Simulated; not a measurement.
**The substitutional impurity Ga_Zn in ZnO (P6_3mc) at charge −1**

One charge state (−1) of a substitutional impurity in ZnO (P6_3mc), run in a cell of 72 host atoms with 1 Zn taken out and 1 Ga put in.

Program: an electronic-structure code. Level of theory: plane-wave PAW DFT, r2SCAN; relaxation and single points of a defect supercell at fixed charge in a uniform background. Results are calculated unless marked as measured.

## 1. Set-up

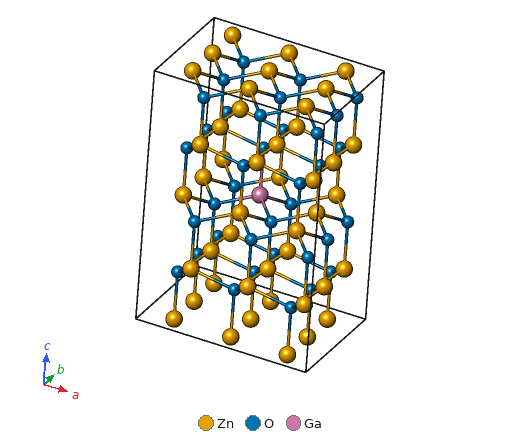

The starting structure, seen slightly off an axis (zinc orange, oxygen blue, gallium pink). Some periodic images of atoms are drawn too.

The cell holds 72 atoms: 35 Zn, 36 O and 1 Ga. Cell: a = 9.705 Å, b = 9.705 Å, c = 10.424 Å, α = 90.0°, β = 90.0°, γ = 120.0°. It derives from ZnO (space group P6_3mc). Nearest the centre at fractional (0.444, 0.556, 0.500): Ga38 at 0.00 Å, O11 at 1.97 Å, O43 at 1.97 Å, O35 at 1.97 Å, O40 at 1.98 Å, Zn9 at 3.21 Å, Zn41 at 3.21 Å, Zn13 at 3.21 Å. The cell carries charge −1.

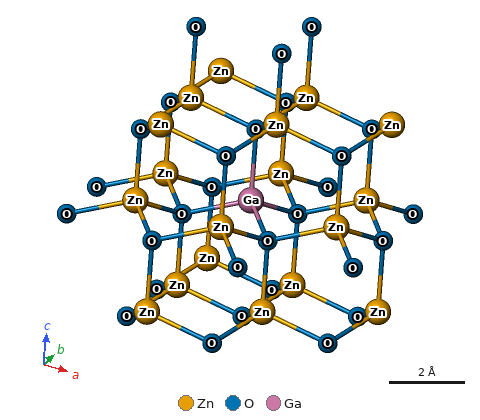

The atoms within 5 Å of the centre.

Screening for the image-charge correction: ε∞ = (5.30, 5.30, 5.34), ε0 = (10.07, 10.07, 10.93), from a response run on this crystal (DFPT, PBEsol) at that run's own cell.

The cell's shortest repeat is 9.7 Å.

Spin is on, and the cell's moment is fixed at 2 μB.

## 2. Relaxing the atoms, r2SCAN

Each atom starts 0.05 Å or so off its site in a random direction: a symmetric start keeps its symmetry, and would miss off-centre moves and Jahn–Teller distortions. Forces are taken at one point at (¼, ¼, ¼). The cell holds 1 electron more than the neutral one, with a uniform background that keeps it neutral on the whole. The moment is locked at 2 μB to get this spin state; other moments, where tried, are runs of their own.

qm1_M2.relax/input.yaml

```yaml
crystal:
  lattice:
    - [9.70468648, 0.0, 0.0]
    - [-4.85234324, 8.40450503, 0.0]
    - [0.0, 0.0, 10.424417]
  atoms:
    - { symbol: Zn, position: [0.22222222, 0.11111111, 0.25020876] }
    - { symbol: Zn, position: [0.11111111, 0.22222222, 0.00020876] }
    - { symbol: O, position: [0.22222222, 0.11111111, 0.43994624] }
    - { symbol: O, position: [0.11111111, 0.22222222, 0.18994624] }
    - { symbol: Zn, position: [0.22222222, 0.11111111, 0.75020876] }
    - { symbol: Zn, position: [0.11111111, 0.22222222, 0.50020876] }
    - { symbol: O, position: [0.22222222, 0.11111111, 0.93994624] }
    - { symbol: O, position: [0.11111111, 0.22222222, 0.68994624] }
    - { symbol: Zn, position: [0.22222222, 0.44444444, 0.25020876] }
    - { symbol: Zn, position: [0.11111111, 0.55555556, 0.00020876] }
    - { symbol: O, position: [0.22222222, 0.44444444, 0.43994624] }
    - { symbol: O, position: [0.11111111, 0.55555556, 0.18994624] }
    - { symbol: Zn, position: [0.22222222, 0.44444444, 0.75020876] }
    - { symbol: Zn, position: [0.11111111, 0.55555556, 0.50020876] }
    - { symbol: O, position: [0.22222222, 0.44444444, 0.93994624] }
    - { symbol: O, position: [0.11111111, 0.55555556, 0.68994624] }
    - { symbol: Zn, position: [0.22222222, 0.77777778, 0.25020876] }
    - { symbol: Zn, position: [0.11111111, 0.88888889, 0.00020876] }
    - { symbol: O, position: [0.22222222, 0.77777778, 0.43994624] }
    - { symbol: O, position: [0.11111111, 0.88888889, 0.18994624] }
    - { symbol: Zn, position: [0.22222222, 0.77777778, 0.75020876] }
    - { symbol: Zn, position: [0.11111111, 0.88888889, 0.50020876] }
    - { symbol: O, position: [0.22222222, 0.77777778, 0.93994624] }
    - { symbol: O, position: [0.11111111, 0.88888889, 0.68994624] }
    - { symbol: Zn, position: [0.55555556, 0.11111111, 0.25020876] }
    - { symbol: Zn, position: [0.44444444, 0.22222222, 0.00020876] }
    - { symbol: O, position: [0.55555556, 0.11111111, 0.43994624] }
    - { symbol: O, position: [0.44444444, 0.22222222, 0.18994624] }
    - { symbol: Zn, position: [0.55555556, 0.11111111, 0.75020876] }
    - { symbol: Zn, position: [0.44444444, 0.22222222, 0.50020876] }
    - { symbol: O, position: [0.55555556, 0.11111111, 0.93994624] }
    - { symbol: O, position: [0.44444444, 0.22222222, 0.68994624] }
    - { symbol: Zn, position: [0.55555556, 0.44444444, 0.25020876] }
    - { symbol: Zn, position: [0.44444444, 0.55555556, 0.00020876] }
    - { symbol: O, position: [0.55555556, 0.44444444, 0.43994624] }
    - { symbol: O, position: [0.44444444, 0.55555556, 0.18994624] }
    - { symbol: Zn, position: [0.55555556, 0.44444444, 0.75020876] }
    - { symbol: Ga, position: [0.44444444, 0.55555556, 0.50020876] }
    - { symbol: O, position: [0.55555556, 0.44444444, 0.93994624] }
    - { symbol: O, position: [0.44444444, 0.55555556, 0.68994624] }
    - { symbol: Zn, position: [0.55555556, 0.77777778, 0.25020876] }
    - { symbol: Zn, position: [0.44444444, 0.88888889, 0.00020876] }
    - { symbol: O, position: [0.55555556, 0.77777778, 0.43994624] }
    - { symbol: O, position: [0.44444444, 0.88888889, 0.18994624] }
    - { symbol: Zn, position: [0.55555556, 0.77777778, 0.75020876] }
    - { symbol: Zn, position: [0.44444444, 0.88888889, 0.50020876] }
    - { symbol: O, position: [0.55555556, 0.77777778, 0.93994624] }
    - { symbol: O, position: [0.44444444, 0.88888889, 0.68994624] }
    - { symbol: Zn, position: [0.88888889, 0.11111111, 0.25020876] }
    - { symbol: Zn, position: [0.77777778, 0.22222222, 0.00020876] }
    - { symbol: O, position: [0.88888889, 0.11111111, 0.43994624] }
    - { symbol: O, position: [0.77777778, 0.22222222, 0.18994624] }
    - { symbol: Zn, position: [0.88888889, 0.11111111, 0.75020876] }
    - { symbol: Zn, position: [0.77777778, 0.22222222, 0.50020876] }
    - { symbol: O, position: [0.88888889, 0.11111111, 0.93994624] }
    - { symbol: O, position: [0.77777778, 0.22222222, 0.68994624] }
    - { symbol: Zn, position: [0.88888889, 0.44444444, 0.25020876] }
    - { symbol: Zn, position: [0.77777778, 0.55555556, 0.00020876] }
    - { symbol: O, position: [0.88888889, 0.44444444, 0.43994624] }
    - { symbol: O, position: [0.77777778, 0.55555556, 0.18994624] }
    - { symbol: Zn, position: [0.88888889, 0.44444444, 0.75020876] }
    - { symbol: Zn, position: [0.77777778, 0.55555556, 0.50020876] }
    - { symbol: O, position: [0.88888889, 0.44444444, 0.93994624] }
    - { symbol: O, position: [0.77777778, 0.55555556, 0.68994624] }
    - { symbol: Zn, position: [0.88888889, 0.77777778, 0.25020876] }
    - { symbol: Zn, position: [0.77777778, 0.88888889, 0.00020876] }
    - { symbol: O, position: [0.88888889, 0.77777778, 0.43994624] }
    - { symbol: O, position: [0.77777778, 0.88888889, 0.18994624] }
    - { symbol: Zn, position: [0.88888889, 0.77777778, 0.75020876] }
    - { symbol: Zn, position: [0.77777778, 0.88888889, 0.50020876] }
    - { symbol: O, position: [0.88888889, 0.77777778, 0.93994624] }
    - { symbol: O, position: [0.77777778, 0.88888889, 0.68994624] }
  host:
    repeats: [3, 3, 2]
    atoms:
      - { symbol: Zn, position: [0.66666667, 0.33333333, 0.50041752] }
      - { symbol: Zn, position: [0.33333333, 0.66666667, 0.00041752] }
      - { symbol: O, position: [0.66666667, 0.33333333, 0.87989248] }
      - { symbol: O, position: [0.33333333, 0.66666667, 0.37989248] }
total_charge: -1
basis:
  ecutwfc: 500
  xc_grid: 2
hamiltonian:
  xc: r2scan
  pseudopotentials: { kind: paw, paw: { folder: soft_1 } }
kpoints:
  mp_grid: { grid: [1, 1, 1], shift: [0.25, 0.25, 0.25] }
magnetization:
  spin_polarized: true
  initial_magnetization: 2
  spin_locking: { lock_magnetization: hard }
scf:
  occupations: { method: fixed }
  max_iter: 80
output:
  forces: true
  charged_corrections:
    epsilon: [5.3, 5.3, 5.34]
    static_epsilon: [10.07, 10.07, 10.93]
    defect_position: [0.444444, 0.555556, 0.500209]
relax:
  f_tol: 0.02
  max_steps: 80
  random_displacement: { amplitude: 0.05, seed: 9674 }
checkpoint:
  write: "../qm1_M2.relax.run"
  compress: false
  write_wavefunctions: true
  write_every: 100000
```

On the command line:

```
dft run input.yaml --threads 4 --pin off --max-ram 15073MiB --backend cpu --events-out ev --progress --plain --runs-dir out
```

Numbers of over 12 decimals in the logs are rounded to 6 here.

What it wrote:

```text
[... repeated set-up lines and file paths are left out, and long positions are rounded to six places ...]
Warning: This run holds its total moment fixed (magnetization.spin_locking.lock_magnetization: hard) and mixes its density by anderson or broyden (scf.mixing.algorithm, typed or taken by auto). [...]
Engine: dft, aarch64-unknown-linux-gnu
Pseudopotentials: kind: paw
Pseudopotential: Zn, paw, valence charge 12, recommended cutoff 500 eV (meta_gga), soft_1/Zn.paw
Pseudopotential: O, paw, valence charge 6, recommended cutoff 500 eV (meta_gga), soft_1/O.paw
Pseudopotential: Ga, paw, valence charge 13, recommended cutoff 500 eV (meta_gga), soft_1/Ga.paw
Functional definition: r2SCAN
  parameter k0 = 0.174
  parameter k1 = 0.065
  parameter a1 = 4.9479
  exchange = r2scan_x(k0 = k0, k1 = k1, a1 = a1)
  correlation = r2scan_c
Crystal: 72 atoms, lattice volume = 850.248 Å³
Basis set: ecut = 500 eV, 21561 PW (Γ), exchange–correlation on 144×144×160 points (8 copies of the dense FFT grid, shifted against one another)
Bands: 398, of which v1, the nominal top of the filled ones, is band 325 counted from 1 (324 counted from 0)
Symmetry: 1 space group operations
k-points: 1
Non-local potential: Zn, projectors of the file, l = 0: 2, l = 1: 2, l = 2: 3, l = 3: 1
Non-local potential: O, projectors of the file, l = 0: 2, l = 1: 2, l = 2: 1
Non-local potential: Ga, projectors of the file, l = 0: 2, l = 1: 2, l = 2: 3, l = 3: 1
PAW form: soft (Blöchl's): semilocal exchange-correlation on the pseudo side does not see the compensation charge
PAW frozen core: Zn, regenerated for the run's functional (the file was generated under x = pbe(κ = 0.804, μ = 0.219515), c = pbe(β = 0.066725))
PAW frozen core: O, regenerated for the run's functional (the file was generated under x = pbe(κ = 0.804, μ = 0.219515), c = pbe(β = 0.066725))
PAW frozen core: Ga, regenerated for the run's functional (the file was generated under x = pbe(κ = 0.804, μ = 0.219515), c = pbe(β = 0.066725))
PAW one-centre angular grid: Zn, 590 points (default); XC on 160 Gauss nodes
PAW one-centre angular grid: O, 302 points (default); XC on 160 Gauss nodes
PAW one-centre angular grid: Ga, 590 points (default); XC on 160 Gauss nodes
Initial density: superposition of atomic densities (chi_scale 0.1, normalization cell, long waves kept (reshape's long-wave potential 0.10 eV rms))
Starting moments: Σ|m| = 2 μB on 72 of 72 sites
Initial wavefunctions: pseudopotential atomic-orbital guess
Functional: x = r2scan, c = r2scan; τ floored in thin density (d = 2e-4 eV/Å³)
SCF iter   1: F=—  HF=-140685.187457 eV  |F-HF|=—  |Δ(HF+E_count)|=         —  Δρ=6.08e-2 (↑5.57e-2 ↓6.08e-2)  dr2=6.02e1  dr2_τ=3.88e-1  dr2_m=6.40e-2  M=2.000 μB ∫|m|=2.011 μB  β_m=1.20  ethr=3.10e-3  ⟨swp⟩=5.0  Hψ=2904  notcnv=0  defer=140
preconditioner: auto → Resta (q_TF=auto, 2.609 Å⁻¹)  ε∞=5.7  [insulator: Δε(μ)=0.173 eV  Ē_g=14.989 eV  n_scr=242 (ndim 8)  ℏωp=32.5 eV  f_vac=0.000  ε∞_Penn≈5.7]
spin=Collinear: Resta preconditioning applied to the charge; magnetization (m = ρ↑ − ρ↓) channel mixes plain (no charge-response kernel on spin).
SCF iter   2: F=—  HF=-140672.822684 eV  |F-HF|=—  |Δ(HF+E_count)|=    1.24e1  Δρ=3.13e-2 (↑3.13e-2 ↓3.08e-2)  dr2=1.93e1  dr2_τ=8.31e-2  dr2_m=1.94e-3  M=2.000 μB ∫|m|=2.064 μB  β_m=1.20  ethr=3.10e-3  ⟨swp⟩=2.0  Hψ=1445  notcnv=0  defer=139  κ⁻¹=1.0e0(r=1)
SCF iter   3: F=—  HF=-140670.897697 eV  |F-HF|=—  |Δ(HF+E_count)|=    1.92e0  Δρ=8.86e-3 (↑8.58e-3 ↓8.86e-3)  dr2=2.36e0  dr2_τ=1.44e-2  dr2_m=3.73e-3  M=2.000 μB ∫|m|=2.126 μB  β_m=1.20  ethr=2.97e-3  ⟨swp⟩=2.0  Hψ=1201  notcnv=0  defer=140  κ⁻¹=1.9e-2(r=2)
SCF iter   4: F=—  HF=-140670.513552 eV  |F-HF|=—  |Δ(HF+E_count)|=   3.84e-1  Δρ=4.41e-3 (↑4.05e-3 ↓4.41e-3)  dr2=4.34e-1  dr2_τ=5.47e-3  dr2_m=4.87e-3  M=2.000 μB ∫|m|=2.126 μB  β_m=1.20  ethr=3.63e-4  ⟨swp⟩=2.0  Hψ=1374  notcnv=0  defer=142  κ⁻¹=9.5e-3(r=3)
SCF iter   5: F=—  HF=-140670.802258 eV  |F-HF|=—  |Δ(HF+E_count)|=   2.89e-1  Δρ=3.46e-3 (↑3.46e-3 ↓3.22e-3)  dr2=1.62e-1  dr2_τ=1.33e-3  dr2_m=2.96e-4  M=2.000 μB ∫|m|=2.129 μB  β_m=1.20  ethr=6.68e-5  ⟨swp⟩=2.0  Hψ=1272  notcnv=0  defer=142  κ⁻¹=9.5e-4(r=4)
SCF iter   6: F=—  HF=-140670.891747 eV  |F-HF|=—  |Δ(HF+E_count)|=   8.95e-2  Δρ=1.49e-3 (↑1.07e-3 ↓1.49e-3)  dr2=3.16e-2  dr2_τ=2.48e-4  dr2_m=6.06e-4  M=2.000 μB ∫|m|=2.128 μB  β_m=1.20  ethr=2.50e-5  ⟨swp⟩=2.0  Hψ=1237  notcnv=0  defer=142  κ⁻¹=5.1e-4(r=5)
SCF iter   7: F=—  HF=-140670.876597 eV  |F-HF|=—  |Δ(HF+E_count)|=   1.51e-2  Δρ=4.56e-4 (↑4.56e-4 ↓4.49e-4)  dr2=4.07e-3  dr2_τ=3.93e-5  dr2_m=1.73e-5  M=2.000 μB ∫|m|=2.126 μB  β_m=1.20  ethr=4.85e-6  ⟨swp⟩=2.5  Hψ=1353  notcnv=0  defer=142  κ⁻¹=5.5e-5(r=6)
SCF iter   8: F=—  HF=-140670.879151 eV  |F-HF|=—  |Δ(HF+E_count)|=   2.55e-3  Δρ=3.01e-4 (↑3.01e-4 ↓2.97e-4)  dr2=9.30e-4  dr2_τ=1.20e-5  dr2_m=1.20e-6  M=2.000 μB ∫|m|=2.126 μB  β_m=1.20  ethr=6.27e-7  ⟨swp⟩=2.0  Hψ=1259  notcnv=0  defer=142  κ⁻¹=8.3e-6(r=7)
SCF iter   9: F=—  HF=-140670.885470 eV  |F-HF|=—  |Δ(HF+E_count)|=   6.32e-3  Δρ=2.78e-4 (↑2.78e-4 ↓2.70e-4)  dr2=1.06e-3  dr2_τ=3.38e-6  dr2_m=1.11e-6  M=2.000 μB ∫|m|=2.126 μB  β_m=1.20  ethr=1.43e-7  ⟨swp⟩=2.0  Hψ=1314  notcnv=0  defer=142  κ⁻¹=2.1e-6(r=8)
[...]
relax step   6: F+E_penalty+E_count = -140672.25042817 eV  Δ(F+E_penalty+E_count) = -9.760e-4 eV  max|allowed force component| = 1.000e-2 eV/Å  Δτ_max = 0.0055 Å  (9 SCF iters, accepted)
NSCF: frozen V_eff on 1 k-points
the band table was solved once a step of the walk had ended and its energy, with any forces and stress, was formed, with the checks that follow a solve (2965 applications of the Hamiltonian). They found nothing against the state; [...]
iter 1 solved again at ethr=2.69e-12 eV; its pass at ethr=3.10e-3 eV (dr2=1.75e-8 eV) is discarded
SCF iter   1: F=—  HF=-140672.250428 eV  |F-HF|=—  |Δ(HF+E_count)|=         —  Δρ=9.32e-7 (↑9.32e-7 ↓8.70e-7)  dr2=1.74e-8  dr2_τ=9.39e-11  dr2_m=2.08e-10  M=2.000 μB ∫|m|=2.097 μB  β_m=1.20  ethr=2.69e-12  ⟨swp⟩=2.5  Hψ=2805  notcnv=0
SCF iter   2: F=-140672.250428 eV  HF=-140672.250428 eV  |F-HF|=4.10e-9  |Δ(HF+E_count)|=   6.34e-9  Δρ=6.80e-7 (↑6.80e-7 ↓6.66e-7)  dr2=1.12e-8  dr2_τ=4.50e-11  dr2_m=8.93e-12  M=2.000 μB ∫|m|=2.097 μB  ethr=2.68e-12  ⟨swp⟩=2.0  Hψ=1454  notcnv=0
SCF 7 converged in 2 iterations: F = -140672.250428 eV  dr2 = 1.12e-8
NSCF: frozen V_eff on 1 k-points
the band table was solved once a step of the walk had ended and its energy, with any forces and stress, was formed, with the checks that follow a solve (2235 applications of the Hamiltonian). They found nothing against the state; [...]
SCF converged after 2 iterations
Stability not checked: this state was not tested for a lower state beside it, because the mixer in use, unlike msr1, does not test its closes by its own steps (another_mixer; see scf.mixing.algorithm and scf.lower_state_search)
Magnetization: 2.0000 μB (326.0000 up, 324.0000 down)
Absolute magnetization: 2.1145 μB (∫|ρ↑−ρ↓|, with the PAW one-centre terms)
Spin contamination: 0.0007 ħ² per cell (⟨S²⟩ above its minimum at these occupations)
Per-site moments (μB) at R_I (Å): [(0.00305881, 0.811101), (0.00437266, 0.811636), (0.022646, 0.807156), [... 69 left out ...]
Free energy (F): -140672.250428 eV
Harris-Foulkes:  -140672.250428 eV  (|F-HF|=4.10e-9)
Internal energy: -140672.250428 eV  (E = F + TS)
E sigma→0 (E₀):  -140672.250428 eV
Fermi energy:    9.883737 (↑ 10.246811, ↓ 6.761150) eV
--- Per-component energies (eV) ---
  E_band       = 792.898358
  E_kinetic    = 11324.848465
  E_local      = -79413.652232  (includes V_loc(G=0)·N_el)
  E_nonlocal   = 30896.548935
  E_hartree    = 30314.618169
  E_xc         = -5043.545101
  E_vxc        = -5508.202050  (∫ρ·V_xc dr)
  E_paw        = -75101.030208  (= ΣΔE_a)
  E_vpaw       = -17460.297221  (= ΣTr[D̂ρ^β])
  E_aug_tail   = 0.011883  (compensation charges beyond the density's cutoff)
  E_vtau       = 324.404728  (kinetic-family band-sum trace: ∫τ·v_τ [+ j·A + Jᵃ·Aᵃ] dr)
  E_ewald      = -53641.855803
  E_core_change = -8.194536  (= ΣΔE_core)
  E_smearing   = -0.000000  (= −TS)
  E_closure    = -0.000000  (closes the sum)
  E_deformation_potential = -14.207622  (in the stress; not in F)
  Σ components = -140672.250428   (vs F -140672.250428, Δ=0.00e0)
--- Forces (eV/Å), atoms counted from 1 ---
  atom   1  Zn    -0.00092480    -0.00128472     0.00211643
  atom   2  Zn     0.00303469    -0.00214744     0.00043124
  [... 6 atoms left out ...]
  atom   9  Zn     0.01001356    -0.00033133     0.00200593
  [... 1 atom left out ...]
  atom  11  O     -0.00729641     0.00066350    -0.00127983
  [... 1 atom left out ...]
  atom  13  Zn     0.00004437    -0.00222475     0.00186920
  [... 19 atoms left out ...]
  atom  33  Zn    -0.00640424     0.00535454     0.00718153
  [... 1 atom left out ...]
  atom  35  O      0.00492153    -0.00224753    -0.00616202
  [... 2 atoms left out ...]
  atom  38  Ga     0.00185069    -0.00191518     0.00253625
  [... 1 atom left out ...]
  atom  40  O     -0.00643400     0.00430574     0.00489785
  atom  41  Zn     0.00367566    -0.00841407     0.00318960
  [... 1 atom left out ...]
  atom  43  O     -0.00344701     0.00471330    -0.00338631
  [... 1 atom left out ...]
  atom  45  Zn     0.00367173     0.00012079    -0.00040147
  [... 27 atoms left out ...]
  max |Σ_I F_I| component: 7.12e-3 eV/Å
--- Charged-cell corrections in eV (Makov–Payne, q = -1.000 e, ε = [10.070, 10.070, 10.930]) ---
  F (periodic)     = -140672.250428  (uncorrected; the corrections below are reported, never added to it)
  E_corr1          = +0.209311  (monopole, q²α_M/2ε̄L, of the cell on which ε is isotropic)
  F Makov-Payne    = -140672.041117  (F + E_corr1; no measured alignment; for a localised charge, not one spread in a band: unchecked)
  no potential alignment in this run, which stands beside a crystal: run the host's input off dft write-host-input, and read the two finished runs by dft place-levels (neither reads a slab, a wire or a sheet, whose cell leaves a vacuum)
--- Band table (eV) ---
  k-point 0 ↑: bands = ["-12.5241", "-12.2056", "-12.1884", "-12.1622", [... 390 left out ...] "17.6940", "17.7971", "17.8201", "17.9362"]
  k-point 0 ↓: bands = ["-12.4594", "-12.1454", "-12.1269", "-12.1029", [... 390 left out ...] "17.7622", "17.8558", "17.8758", "18.0082"]
--- Relaxed structure (6 steps of the walk, 5 accepted, 0 SCFs on fresh bases) ---
  F+E_penalty+E_count = -140672.25042817 eV   max|allowed force component| = 1.000e-2 eV/Å
  atoms:
    - { symbol: Zn, position: [0.221209, 0.110055, 0.250021] }
    - { symbol: Zn, position: [0.110066, 0.220922, -0.000352] }
    [... 6 atoms left out ...]
    - { symbol: Zn, position: [0.220701, 0.442702, 0.248028] }
    [... 1 atom left out ...]
    - { symbol: O, position: [0.232232, 0.449147, 0.442627] }
    [... 1 atom left out ...]
    - { symbol: Zn, position: [0.219319, 0.442206, 0.750526] }
    [... 19 atoms left out ...]
    - { symbol: Zn, position: [0.554951, 0.443583, 0.248241] }
    [... 1 atom left out ...]
    - { symbol: O, position: [0.550599, 0.448529, 0.443144] }
    [... 2 atoms left out ...]
    - { symbol: Ga, position: [0.443850, 0.554380, 0.500331] }
    [... 1 atom left out ...]
    - { symbol: O, position: [0.444055, 0.554261, 0.680962] }
    - { symbol: Zn, position: [0.555210, 0.777148, 0.247661] }
    [... 1 atom left out ...]
    - { symbol: O, position: [0.549132, 0.765900, 0.442344] }
    [... 1 atom left out ...]
    - { symbol: Zn, position: [0.556250, 0.779050, 0.750887] }
    [... 27 atoms left out ...]
```

It took 7.4 min on 4 threads of Arm Neoverse V2, shared host; peak memory 5.1 GiB.

(Continued in part 2 of 2.)

[Logs are printed without paths, hosts, clocks, repeated set-up lines and the standing remarks that a program may print on its own settings, such as how far it seeks lower states.]

[Hosts, paths, dates, database ids (printed as entryN), source tags and the programs' standing remarks are cut or masked in the printed files.]

[A defect's name tells the site on which it was built; relaxed atoms can leave that site.]

[For some hosts the program warned that the k-mesh of the response run may be too coarse for force constants and the static dielectric constant; such warnings are not shown here.]
